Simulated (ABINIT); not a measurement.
**Positron calculation of SrNbO3 (part 1 of 2)**

SrNbO3 (Pm-3m, 5 atoms in the cell), computed with Kohn-Sham DFT of a periodic cell, PBE, JTH PAW PBE v2.0, no spin polarisation (ABINIT 10.8.3).

The structure derives from a Materials Project entry.

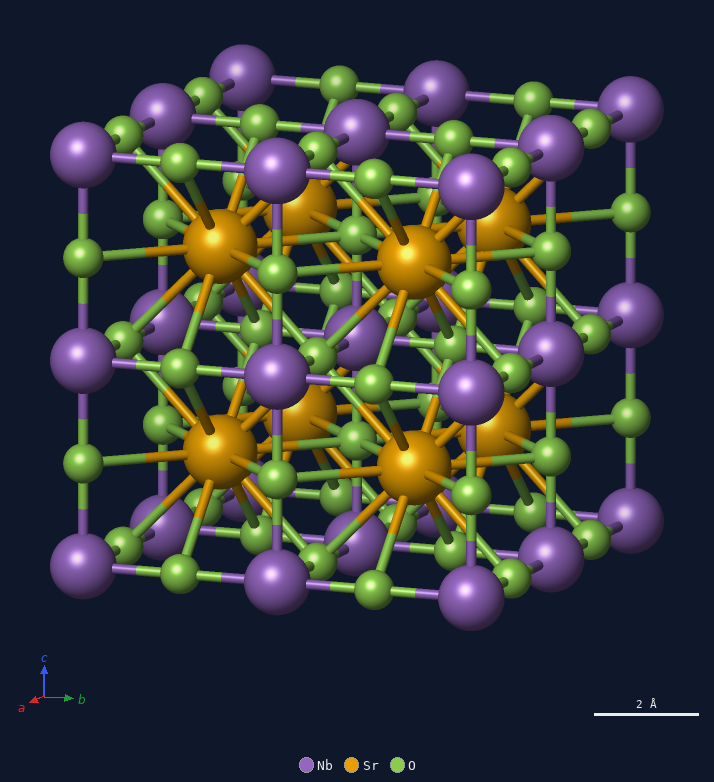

**Figure 1.** The input geometry (ball-and-stick view of the cell of the calculation, repeated 2 × 2 × 2, seen slightly off an axis).

### Input
```
# Datasets
ndtset 2

# Pseudopotentials
pp_dirpath "./"
pseudos "Nb.GGA_PBE-JTH.xml, Sr.GGA_PBE-JTH.xml, O.GGA_PBE-JTH.xml"

# Structure
acell 3*1.0
rprim
     7.6905990524     0.0000000000     0.0000000000
     0.0000000000     7.6905990524     0.0000000000
     0.0000000000     0.0000000000     7.6905990524
ntypat 3
znucl 41 38 8
natom 5
typat 1 2 3 3 3
xred
            0.0            0.0            0.0
            1/2            1/2            1/2
            1/2            0.0            0.0
            0.0            0.0            1/2
            0.0            1/2            0.0

# Plane-wave basis
ecut 19.0
pawecutdg 38.0

# Exchange and correlation
ixc 11

# SCF cycle
nstep 80

# Output
iomode 3
prteig 0
prtebands 0
prtwf 0

# Dataset 1: electrons
kptopt1 1
ngkpt1 5 5 5
nshiftk1 1
shiftk1 0.0 0.0 0.0
nband1 25
occopt1 3
tsmear1 0.00183747
tolvrs1 1.0e-10
prtden1 1

# Dataset 2: positron in the electrons' density
positron2 1
ixcpositron2 11
getden2 1
kptopt2 0
nkpt2 1
kpt2 0.0 0.0 0.0
nband2 1
occopt2 2
occ2 1.0
posocc2 1.0
toldfe2 1.0e-7
nline2 10
nnsclo2 2
optforces2 0
optstress2 0
prtden2 0
```

Launch command:
```bash
abinit run.abi > log 2>&1
```

### Output
```
.Version 10.8.3 of ABINIT
 DATASET    1 : space group Pm -3 m (#221); Bravais cP (primitive cubic)
================================================================================
 Values of the parameters that define the memory need for DATASET  1.
     intxc =       0    ionmov =       0      iscf =      17    lmnmax =      18
     lnmax =       6     mgfft =      32  mpssoang =       3    mqgrid =    3001
     natom =       5  nloc_mem =       2    nspden =       1   nspinor =       1
    nsppol =       1      nsym =      48    n1xccc =       1    ntypat =       3
    occopt =       3   xclevel =       2
       mpw =        1815          nfft =       32768          nkpt =          10
 PAW method is used; the additional fine FFT grid is defined by:
   mgfftf=        45    nfftf =     91125
================================================================================
================================================================================

 DATASET    2 : space group Pm -3 m (#221); Bravais cP (primitive cubic)
================================================================================
 Values of the parameters that define the memory need for DATASET  2.
     intxc =       0    ionmov =       0      iscf =      17    lmnmax =      18
     lnmax =       6     mgfft =      32  mpssoang =       3    mqgrid =    3001
     natom =       5  nloc_mem =       2    nspden =       1   nspinor =       1
    nsppol =       1      nsym =      48    n1xccc =       1    ntypat =       3
    occopt =       2   xclevel =       2
       mpw =         896          nfft =       32768          nkpt =           1
 PAW method is used; the additional fine FFT grid is defined by:
   mgfftf=        45    nfftf =     91125
================================================================================
================================================================================

--------------------------------------------------------------------------------
------------- Echo of variables that govern the present computation ------------
--------------------------------------------------------------------------------
 -outvars: echo values of preprocessed input variables --------
            acell      1.0000000000E+00  1.0000000000E+00  1.0000000000E+00 Bohr
              amu      9.29063800E+01  8.76200000E+01  1.59994000E+01
             ecut      1.90000000E+01 Hartree
           getden1          0
           getden2          1
              ixc          11
      ixcpositron1          1
      ixcpositron2         11
           jdtset        1    2
           kptopt1          1
           kptopt2          0
         kptrlatt        5    0    0      0    5    0      0    0    5
          kptrlen1     3.84529953E+01
          kptrlen2     3.00000000E+01
            natom           5
            nband1         25
            nband2          1
           ndtset           2
            ngfft          32      32      32
          ngfftdg          45      45      45
             nkpt1         10
             nkpt2          1
            nline1          4
            nline2         10
           nnsclo1          0
           nnsclo2          2
            nstep          80
             nsym          48
           ntypat           3
           occopt1          3
           occopt2          2
        optforces1          2
        optforces2          0
        optstress1          1
        optstress2          0
        pawecutdg      3.80000000E+01 Hartree
         positron1          0
         positron2          1
           prtden1          1
           prtden2          0
        prtebands           0
           prteig           0
            prtwf           0
            rprim      7.6905990524E+00  0.0000000000E+00  0.0000000000E+00
                       0.0000000000E+00  7.6905990524E+00  0.0000000000E+00
                       0.0000000000E+00  0.0000000000E+00  7.6905990524E+00
           shiftk1     0.00000000E+00  0.00000000E+00  0.00000000E+00
           shiftk2     5.00000000E-01  5.00000000E-01  5.00000000E-01
          spgroup         221
           toldfe1     0.00000000E+00 Hartree
           toldfe2     1.00000000E-07 Hartree
           tolvrs1     1.00000000E-10
           tolvrs2     0.00000000E+00
           tsmear1     1.83747000E-03 Hartree
           tsmear2     1.00000000E-02 Hartree
            typat      1  2  3  3  3
           useylm           1
           xangst      0.0000000000E+00  0.0000000000E+00  0.0000000000E+00
                       2.0348448770E+00  2.0348448770E+00  2.0348448770E+00
                       2.0348448770E+00  0.0000000000E+00  0.0000000000E+00
                       0.0000000000E+00  0.0000000000E+00  2.0348448770E+00
                       0.0000000000E+00  2.0348448770E+00  0.0000000000E+00
            xcart      0.0000000000E+00  0.0000000000E+00  0.0000000000E+00
                       3.8452995262E+00  3.8452995262E+00  3.8452995262E+00
                       3.8452995262E+00  0.0000000000E+00  0.0000000000E+00
                       0.0000000000E+00  0.0000000000E+00  3.8452995262E+00
                       0.0000000000E+00  3.8452995262E+00  0.0000000000E+00
             xred      0.0000000000E+00  0.0000000000E+00  0.0000000000E+00
                       5.0000000000E-01  5.0000000000E-01  5.0000000000E-01
                       5.0000000000E-01  0.0000000000E+00  0.0000000000E+00
                       0.0000000000E+00  0.0000000000E+00  5.0000000000E-01
                       0.0000000000E+00  5.0000000000E-01  0.0000000000E+00
            znucl       41.00000   38.00000    8.00000

================================================================================

 chkinp: Checking input parameters for consistency, jdtset=   1.

 chkinp: Checking input parameters for consistency, jdtset=   2.

================================================================================
== DATASET  1 ==================================================================

--- !DatasetInfo
iteration_state: {dtset: 1, }
dimensions: {natom: 5, nkpt: 10, mband: 25, nsppol: 1, nspinor: 1, nspden: 1, mpw: 1815, }
cutoff_energies: {ecut:  19.0, pawecutdg:  38.0, }
electrons: {nelect:   4.10000000E+01, charge:   0.00000000E+00, occopt:   3.00000000E+00, tsmear:   1.83747000E-03, }
meta: {optdriver: 0, ionmov: 0, optcell: 0, iscf: 17, paral_kgb: 0, }
...

 Exchange-correlation functional for the present dataset will be:
  GGA: Perdew-Burke-Ernzerhof functional - ixc=11
  J.P.Perdew, K.Burke, M.Ernzerhof, PRL 77, 3865 (1996)

 Real(R)+Recip(G) space primitive vectors, cartesian coordinates (Bohr,Bohr^-1):
 R(1)=  7.6905991  0.0000000  0.0000000  G(1)=  0.1300289  0.0000000  0.0000000
 R(2)=  0.0000000  7.6905991  0.0000000  G(2)=  0.0000000  0.1300289  0.0000000
 R(3)=  0.0000000  0.0000000  7.6905991  G(3)=  0.0000000  0.0000000  0.1300289
 Unit cell volume ucvol=  4.5486289E+02 bohr^3
 Angles (23,13,12)=  9.00000000E+01  9.00000000E+01  9.00000000E+01 degrees

 Coarse grid specifications (used for wave-functions):

 getcut: wavevector=  0.0000  0.0000  0.0000  ngfft=  32  32  32
         ecut(hartree)=     19.000   => boxcut(ratio)=   2.12055

 Fine grid specifications (used for densities):

 getcut: wavevector=  0.0000  0.0000  0.0000  ngfft=  45  45  45
         ecut(hartree)=     38.000   => boxcut(ratio)=   2.06175

--- Pseudopotential description ------------------------------------------------
- pspini: atom type   1  psp file is ./Nb.GGA_PBE-JTH.xml
 Pseudopotential format is: paw10
 basis_size (lnmax)=  6 (lmn_size= 18), orbitals=   0   0   1   1   2   2
 Spheres core radius: rc_sph= 2.22094190
 Shapefunction is BESSEL type: shapef(r,l)=aa(1,l)*jl(q(1,l)*r)+aa(2,l)*jl(q(2,l)*r)
 Radius for shape functions =  1.90969629
 Compensation charge density is not taken into account in XC energy/potential

- pspini: atom type   2  psp file is ./Sr.GGA_PBE-JTH.xml
 Pseudopotential format is: paw10
 basis_size (lnmax)=  6 (lmn_size= 18), orbitals=   0   0   1   1   2   2
 Spheres core radius: rc_sph= 2.20669967
 Shapefunction is SIN type: shapef(r)=[sin(pi*r/rshp)/(pi*r/rshp)]**2
 Radius for shape functions =  1.70850426
 Compensation charge density is not taken into account in XC energy/potential

- pspini: atom type   3  psp file is ./O.GGA_PBE-JTH.xml
 Pseudopotential format is: paw10
 basis_size (lnmax)=  4 (lmn_size=  8), orbitals=   0   0   1   1
 Spheres core radius: rc_sph= 1.41465230
 Shapefunction is SIN type: shapef(r)=[sin(pi*r/rshp)/(pi*r/rshp)]**2
 Radius for shape functions =  1.20231231
 Compensation charge density is not taken into account in XC energy/potential

   2.16294455E+03                                ecore*ucvol(ha*bohr**3)
--------------------------------------------------------------------------------

================================================================================

--- !BeginCycle
iteration_state: {dtset: 1, }
solver: {iscf: 17, nstep: 80, nline: 4, wfoptalg: 10, }
tolerances: {tolvrs: 1.00E-10, }
...

     iter   Etot(hartree)      deltaE(h)  residm     nres2
 ETOT  1  -137.31615351156    -1.373E+02 5.502E-01 6.774E+01
 ETOT  2  -137.40931635699    -9.316E-02 7.739E-03 5.726E+01
 ETOT  3  -137.30930020492     1.000E-01 3.820E-03 2.139E+00
 ETOT  4  -137.30970231453    -4.021E-04 1.719E-03 6.415E-01
 ETOT  5  -137.30786138669     1.841E-03 1.390E-03 1.166E-02
 ETOT  6  -137.30786407249    -2.686E-06 3.148E-04 1.699E-03
 ETOT  7  -137.30786790613    -3.834E-06 8.530E-04 2.958E-04
 ETOT  8  -137.30786823613    -3.300E-07 3.533E-04 1.586E-05
 ETOT  9  -137.30786821958     1.655E-08 5.454E-04 1.447E-06
 ETOT 10  -137.30786822532    -5.730E-09 1.524E-04 1.707E-07
 ETOT 11  -137.30786822557    -2.546E-10 2.356E-04 4.355E-08
 ETOT 12  -137.30786822555     2.063E-11 7.198E-05 3.826E-10
 ETOT 13  -137.30786822556    -8.725E-12 1.282E-04 1.323E-10
 ETOT 14  -137.30786822556    -1.990E-13 4.371E-05 2.981E-11

 At SCF step   14       nres2   =  2.98E-11 < tolvrs=  1.00E-10 =>converged.

 Cartesian components of stress tensor (hartree/bohr^3)
  sigma(1 1)=  5.59515443E-05  sigma(3 2)=  0.00000000E+00
  sigma(2 2)=  5.59515443E-05  sigma(3 1)=  0.00000000E+00
  sigma(3 3)=  5.59515443E-05  sigma(2 1)=  0.00000000E+00

--- !ResultsGS
iteration_state: {dtset: 1, }
comment   : Summary of ground state results
lattice_vectors:
- [  7.6905991,   0.0000000,   0.0000000, ]
- [  0.0000000,   7.6905991,   0.0000000, ]
- [  0.0000000,   0.0000000,   7.6905991, ]
lattice_lengths: [   7.69060,    7.69060,    7.69060, ]
lattice_angles: [ 90.000,  90.000,  90.000, ] # degrees, (23, 13, 12)
lattice_volume:   4.5486289E+02
convergence: {deltae: -1.990E-13, res2:  2.981E-11, residm:  4.371E-05, diffor: null, }
etotal    :  -1.37307868E+02
entropy   :   0.00000000E+00
fermie    :   3.62088865E-01
cartesian_stress_tensor: # hartree/bohr^3
- [  5.59515443E-05,   0.00000000E+00,   0.00000000E+00, ]
- [  0.00000000E+00,   5.59515443E-05,   0.00000000E+00, ]
- [  0.00000000E+00,   0.00000000E+00,   5.59515443E-05, ]
pressure_GPa:  -1.6462E+00
xred      :
- [  0.0000E+00,   0.0000E+00,   0.0000E+00, Nb]
- [  5.0000E-01,   5.0000E-01,   5.0000E-01, Sr]
- [  5.0000E-01,   0.0000E+00,   0.0000E+00,  O]
- [  0.0000E+00,   0.0000E+00,   5.0000E-01,  O]
- [  0.0000E+00,   5.0000E-01,   0.0000E+00,  O]
cartesian_forces: # hartree/bohr
- [ -0.00000000E+00,  -0.00000000E+00,  -0.00000000E+00, ]
- [ -0.00000000E+00,  -0.00000000E+00,  -0.00000000E+00, ]
- [ -0.00000000E+00,  -0.00000000E+00,  -0.00000000E+00, ]
- [ -0.00000000E+00,  -0.00000000E+00,  -0.00000000E+00, ]
- [ -0.00000000E+00,  -0.00000000E+00,  -0.00000000E+00, ]
force_length_stats: {min:   0.00000000E+00, max:   0.00000000E+00, mean:   0.00000000E+00, }
...

 Integrated electronic density in atomic spheres:
 ------------------------------------------------
 Atom  Sphere_radius  Integrated_density
    1        2.22094         10.08426621
    2        2.20670          7.26771550
    3        1.41465          4.58159743
    4        1.41465          4.58159743
    5        1.41465          4.58159743

================================================================================

 ----iterations are completed or convergence reached----

 Mean square residual over all n,k,spin=   49.388E-08; max=  43.706E-06
 reduced coordinates (array xred) for    5 atoms
       0.000000000000      0.000000000000      0.000000000000
       0.500000000000      0.500000000000      0.500000000000
       0.500000000000      0.000000000000      0.000000000000
       0.000000000000      0.000000000000      0.500000000000
       0.000000000000      0.500000000000      0.000000000000
 rms dE/dt=  0.0000E+00; max dE/dt=  0.0000E+00; dE/dt below (all hartree)
    1       0.000000000000      0.000000000000      0.000000000000
    2       0.000000000000      0.000000000000      0.000000000000
    3       0.000000000000      0.000000000000      0.000000000000
    4       0.000000000000      0.000000000000      0.000000000000
    5       0.000000000000      0.000000000000      0.000000000000
```
